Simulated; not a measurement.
**Single-point calculation of C**

The run: single-point calculation of C (8 atoms in the cell). Method and program: DFT PBE+D3(BJ), scalar-relativistic, plane waves, PAW, no spin polarisation.

The structure derives from an entry of the Crystallography Open Database. It belongs to a series of runs on one base structure; here: atom 4 moved 0.30 A. Figures and captions count atoms from 1; the log counts them from 0 in places.

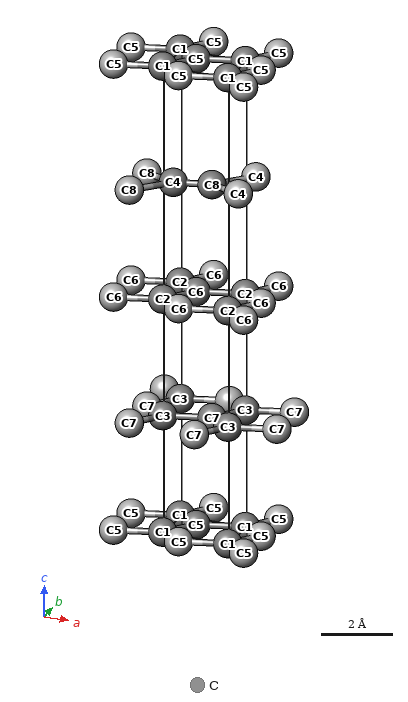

Figure 1. The structure (ball-and-stick view of the cell of the calculation, seen slightly off an axis; neighbours outside the cell are drawn fainter; atoms are numbered from 1 in the order of the input). An atom can appear more than once, as a periodic image. Near neighbours in the periodic cell (some may lie outside the picture): C has 3 C at 1.13 to 1.63 Å.

### Results in brief

- outcome: converged
- space group (tolerance 0.01 Å): P1 (1)
- electrons treated: 32
- free energy: −2005.6565 eV
- Fermi energy: 7.127 eV
- gap on the k-point mesh: none (metallic)
- pressure: 13.28 GPa
- largest force (length of the vector): 24.225 eV/Å
- hardware: 2 threads of Arm Neoverse V2, 24 GiB of memory available, shared host
- wall time: 59 s (CPU time 2 min)
- peak memory: 1 GiB

### Input file
```yaml
crystal:
  lattice:
    - [2.464979667, 0.0, 0.0]
    - [-1.2324898335, 2.1347350114, 0.0]
    - [0.0, 0.0, 13.4768657407]
  atoms:
    - { symbol: C, position: [-0.0173070156, -0.0112095036, 0.0011574703] }
    - { symbol: C, position: [-0.0173070156, -0.0112095036, 0.5011574703] }
    - { symbol: C, position: [-0.0173070156, -0.0112095036, 0.2511574703] }
    - { symbol: C, position: [0.1211491092, 0.0784665251, 0.7518977082] }
    - { symbol: C, position: [0.3160263177, 0.6554571631, 0.0011574703] }
    - { symbol: C, position: [0.3160263177, 0.6554571631, 0.5011574703] }
    - { symbol: C, position: [0.6493596511, 0.3221238298, 0.2511574703] }
    - { symbol: C, position: [0.6493596511, 0.3221238298, 0.7511574703] }
basis:
  ecutwfc: 420
kpoints:
  mp_grid: { grid: [18, 18, 4] }
hamiltonian:
  xc: pbe
  dispersion: d3bj
scf:
  occupations: { method: gaussian, width: 0.15 }
output:
  forces: true
  stress: true
  eigenvalues: true
  write_density: true
  write_potential: true
  elf: true
  volumetric_format: npy
```

Run as:
```bash
dft run input.yaml --threads 2 --pin off --max-ram 5120MiB --backend cpu --events-out ev --progress --plain --runs-dir out
```

### What the program printed
```
Engine: dft, aarch64-unknown-linux-gnu
Pseudopotentials: kind: paw
Pseudopotential: C, paw, valence charge 4, recommended cutoff 420 eV (normal), C.paw
Functional definition: PBE
  parameter kappa = 0.804
  parameter beta = 0.06672455060314922
  exchange = pbe_x(kappa = kappa, mu = beta*pi^2/3)
  correlation = pbe_c(beta = beta)
Crystal: 8 atoms, lattice volume = 70.916 Å³
Basis set: ecut = 420 eV, 1347 PW (Γ), exchange–correlation on 36×36×192 points (8 copies of the dense FFT grid, shifted against one another)
Bands: 24, of which v1, the nominal top of the filled ones, is band 16 counted from 1 (15 counted from 0)
Symmetry: 1 space group operations
Space group: P1 (ITA 1), of the structure as read, at distance tolerance 4.1e-5 Å
k-points: 652 of 1296 (time reversal used)
Non-local potential: C, projectors of the file, l = 0: 2, l = 1: 2, l = 2: 1
PAW form: soft (Blöchl's): semilocal exchange-correlation on the pseudo side does not see the compensation charge
PAW one-centre angular grid: C, 110 points (default); XC on 64 Gauss nodes
Initial density: superposition of atomic densities (neutral atoms: chi_scale 0, normalization atom), corrected by the library's trained network
Initial wavefunctions: pseudopotential atomic-orbital guess
Functional: x = pbe(κ = 0.804, μ = 0.2195149727645171), c = pbe(β = 0.06672455060314922)
SCF iter   1: F=—  HF=-2005.664514 eV  |F-HF|=—  |Δ(HF+E_count)|=         —  Δρ=7.29e-3  dr2=4.15e-2  ethr=1.77e-3  ⟨swp⟩=5.6  Hψ=77195  notcnv=0  defer=21
preconditioner: auto → Kerker (q_TF=auto, 2.389 Å⁻¹)  [metal: Δε(μ)=0.013 eV  Ē_g=15.519 eV  σ=0.150 eV  W_gap=0.05  n_scr=10 (ndim 8)  ℏωp=24.9 eV  f_vac=0.006  D(μ)=0.22/eV (n_scr^D=2)]
SCF iter   2: F=—  HF=-2005.661228 eV  |F-HF|=—  |Δ(HF+E_count)|=   3.29e-3  Δρ=4.19e-3  dr2=2.01e-2  ethr=1.30e-4  ⟨swp⟩=1.0  Hψ=20864  notcnv=0  defer=20
SCF iter   3: F=—  HF=-2005.658061 eV  |F-HF|=—  |Δ(HF+E_count)|=   3.17e-3  Δρ=8.70e-4  dr2=5.03e-3  ethr=6.27e-5  ⟨swp⟩=2.0  Hψ=20856  notcnv=0  defer=20
SCF iter   4: F=—  HF=-2005.657383 eV  |F-HF|=—  |Δ(HF+E_count)|=   6.78e-4  Δρ=7.52e-4  dr2=3.24e-3  ethr=1.57e-5  ⟨swp⟩=1.0  Hψ=20203  notcnv=0  defer=121
SCF iter   5: F=—  HF=-2005.656617 eV  |F-HF|=—  |Δ(HF+E_count)|=   7.66e-4  Δρ=4.70e-4  dr2=1.22e-3  ethr=1.01e-5  ⟨swp⟩=2.1  Hψ=21740  notcnv=0  defer=131
SCF iter   6: F=—  HF=-2005.656467 eV  |F-HF|=—  |Δ(HF+E_count)|=   1.50e-4  Δρ=2.26e-4  dr2=3.12e-4  ethr=3.80e-6  ⟨swp⟩=1.6  Hψ=15051  notcnv=0  defer=149
SCF iter   7: F=—  HF=-2005.656457 eV  |F-HF|=—  |Δ(HF+E_count)|=   1.06e-5  Δρ=1.46e-4  dr2=1.02e-4  ethr=9.76e-7  ⟨swp⟩=2.1  Hψ=17680  notcnv=0  defer=149
SCF iter   8: F=—  HF=-2005.656450 eV  |F-HF|=—  |Δ(HF+E_count)|=   6.86e-6  Δρ=1.48e-4  dr2=4.04e-5  ethr=3.20e-7  ⟨swp⟩=2.8  Hψ=23657  notcnv=0  defer=149
SCF iter   9: F=—  HF=-2005.656473 eV  |F-HF|=—  |Δ(HF+E_count)|=   2.31e-5  Δρ=5.20e-5  dr2=7.77e-6  ethr=1.26e-7  ⟨swp⟩=2.7  Hψ=23239  notcnv=0  defer=168
SCF iter  10: F=—  HF=-2005.656472 eV  |F-HF|=—  |Δ(HF+E_count)|=   1.00e-6  Δρ=2.22e-5  dr2=9.83e-7  ethr=2.43e-8  ⟨swp⟩=2.0  Hψ=17456  notcnv=0  defer=168
SCF iter  11: F=—  HF=-2005.656472 eV  |F-HF|=—  |Δ(HF+E_count)|=   6.91e-8  Δρ=1.67e-5  dr2=2.99e-7  ethr=3.07e-9  ⟨swp⟩=2.0  Hψ=22788  notcnv=0  defer=168
SCF iter  12: F=-2005.656472 eV  HF=-2005.656472 eV  |F-HF|=2.04e-8  |Δ(HF+E_count)|=   4.39e-8  Δρ=7.31e-6  dr2=5.36e-8  ethr=3.13e-10  ⟨swp⟩=14.4  Hψ=113875  notcnv=0
SCF 1 converged in 12 iterations: F = -2005.656472 eV  dr2 = 5.36e-8
  greatest PAW one-centre occupation: 0.710 electrons in one spin orbital (limit 2), on the C atom at site 3 (counted from 0), in its partial waves of l = 0
```

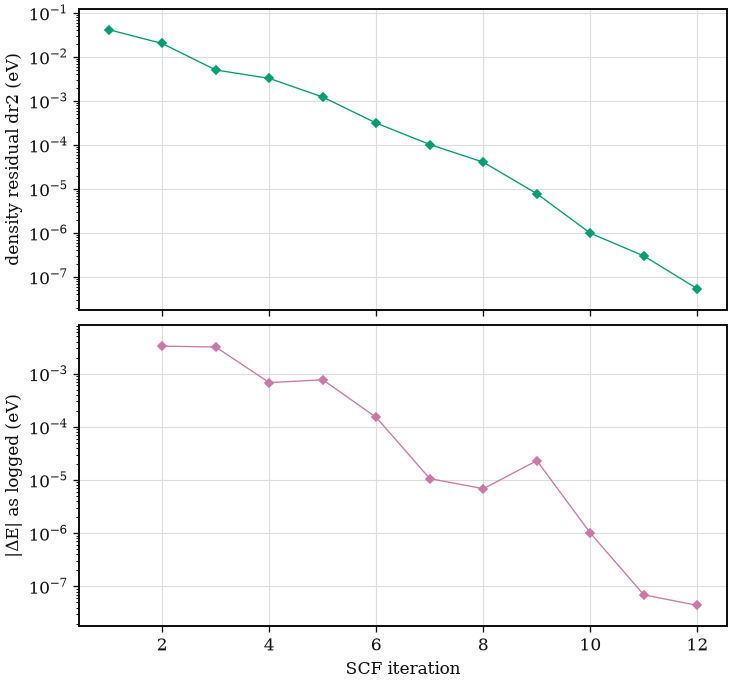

Figure 2. Convergence of the self-consistent field: density residual dr2 and size of the energy change against the SCF iteration. The residual falls at every step.

```
SCF converged after 12 iterations
Free energy (F): -2005.656472 eV
Harris-Foulkes:  -2005.656472 eV  (|F-HF|=2.04e-8)
Internal energy: -2005.653780 eV  (E = F + TS)
E sigma→0 (E₀):  -2005.655126 eV
Entropy (-TS):   -0.002692 eV (-0.337 meV/atom)
Fermi energy:    7.126707 eV
--- Per-component energies (eV) ---
  E_band       = -72.061779
  E_kinetic    = 733.399740
  E_local      = -1252.028441  (includes V_loc(G=0)·N_el)
  E_nonlocal   = 222.212195
  E_hartree    = 378.444826
  E_xc         = -385.143844
  E_vxc        = -476.856168  (∫ρ·V_xc dr)
  E_paw        = -795.792053  (= ΣΔE_a)
  E_vpaw       = -55.678815  (= ΣTr[D̂ρ^β])
  E_aug_tail   = 0.000064  (compensation charges beyond the density's cutoff)
  E_ewald      = -905.498550
  E_disp       = -1.247718  (pairwise vdW)
  E_smearing   = -0.002692  (= −TS)
  E_closure    = 0.000000  (closes the sum)
  Σ components = -2005.656472   (vs F -2005.656472, Δ=0.00e0)
--- Forces (eV/Å), atoms counted from 1 ---
  atom   1  C     -0.01758923    -0.01055709     0.00379642
  atom   2  C     -0.01715352    -0.01025191    -0.00280614
  atom   3  C      0.00052681     0.00035546     0.00007569
  atom   4  C    -20.88755731   -12.20376400    -0.02292797
  atom   5  C      0.00223817     0.00324027    -0.00436876
  atom   6  C      0.00222688     0.00312301     0.00646352
  atom   7  C     -0.00063577    -0.00039065    -0.00005731
  atom   8  C     20.91765288    12.21808773     0.01983340
  max |Σ_I F_I| component: 2.91e-4 eV/Å
--- Stress (GPa, compression-positive) ---
       30.704518      15.350157      -0.474054
       15.350157       9.227645      -0.276499
       -0.474054      -0.276498      -0.077843
  P = ⅓ Tr σ = 13.2848 GPa (132.848 kbar)
--- Band table (eV; the first three rows and the last of 652) ---
  k-point 0: bands = ["-12.9321", "-12.5965", "-12.5480", "-12.3921", "-1.6936", "-0.8636", "-0.6954", "0.1451", "0.2942", "3.9505", "3.9508", "3.9541", "3.9544", "4.0232", "4.0233", "8.5301", "9.4964", "11.2053", "13.6744", "13.8191", "15.3236", "15.3241", "15.3281", "15.3285"]
  k-point 1: bands = ["-12.9315", "-12.6089", "-12.5321", "-12.3960", "-1.6465", "-1.1086", "-0.4195", "0.1246", "0.2352", "3.9507", "3.9511", "3.9544", "3.9547", "4.0235", "4.0235", "8.5304", "9.4967", "11.3903", "12.7316", "14.8674", "15.3238", "15.3242", "15.3286", "15.3291"]
  k-point 2: bands = ["-12.9309", "-12.6178", "-12.5194", "-12.4004", "-1.5739", "-1.2733", "-0.1819", "0.0190", "0.1922", "3.9507", "3.9510", "3.9543", "3.9546", "4.0234", "4.0234", "8.5304", "9.4969", "11.9071", "11.9337", "15.3240", "15.3244", "15.3291", "15.3296", "15.4041"]
  k-point 651: bands = ["-8.7917", "-7.3161", "-7.2979", "-7.2109", "-6.2706", "-6.2631", "-6.1777", "-5.6156", "0.5561", "0.5614", "0.6365", "0.9412", "3.1020", "4.3573", "4.5914", "4.8474", "8.4988", "8.6414", "8.9824", "10.0940", "10.8764", "14.2642", "14.3690", "14.5442"]
```

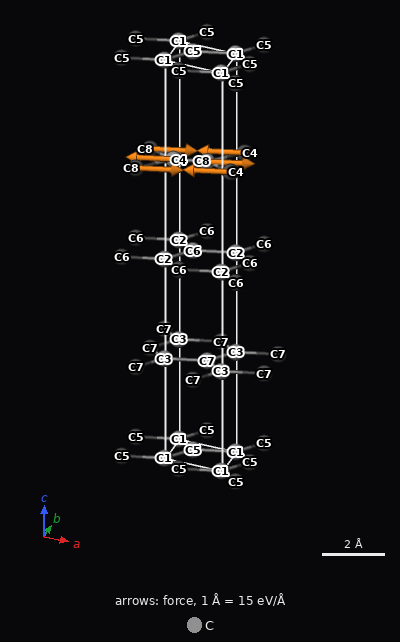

Figure 3. Forces on the atoms as orange arrows (ball-and-stick view of the cell of the calculation, seen slightly off an axis; neighbours outside the cell are drawn fainter; atoms are numbered from 1 in the order of the input); the smallest are left out. The largest act on C8 (24.22 eV/Å); C4 (24.19 eV/Å). The geometry is not a stationary point of this energy.

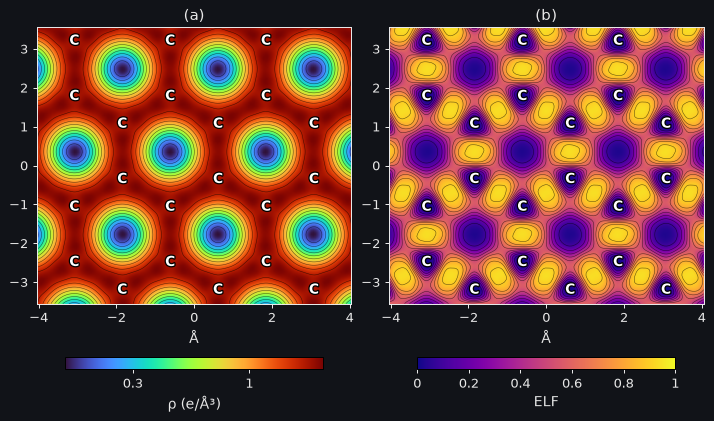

Figure 4. (a) valence pseudo-density; (b) ELF on the (010) plane of the conventional cell. The section cuts through C sites. Away from the nuclei the density in this plane falls to 0.15 e/Å³ at its lowest. Core electrons are frozen (PAW), so the fields are smoothed inside the atomic spheres.

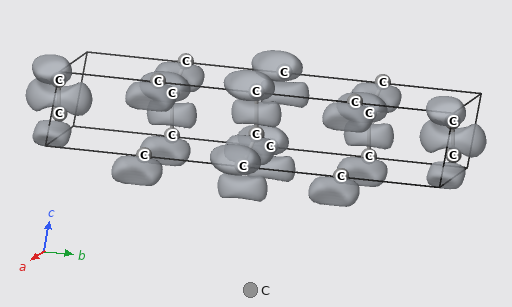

Figure 5. Isosurface of the electron localisation function at 0.7 (grey), seen slightly off an axis. Only the valence region is drawn (cores and ρ < 0.01 e/Å³ removed). Sticks mark near contacts. The outline is the cell set on symmetry axes. Values along the shortest contacts: C–C (1.13 Å): the ELF peaks at about 0.90 between the atoms (inside overlapping PAW spheres, so only a guide) (a multiple bond by its length, whose ELF region spreads away from the axis).
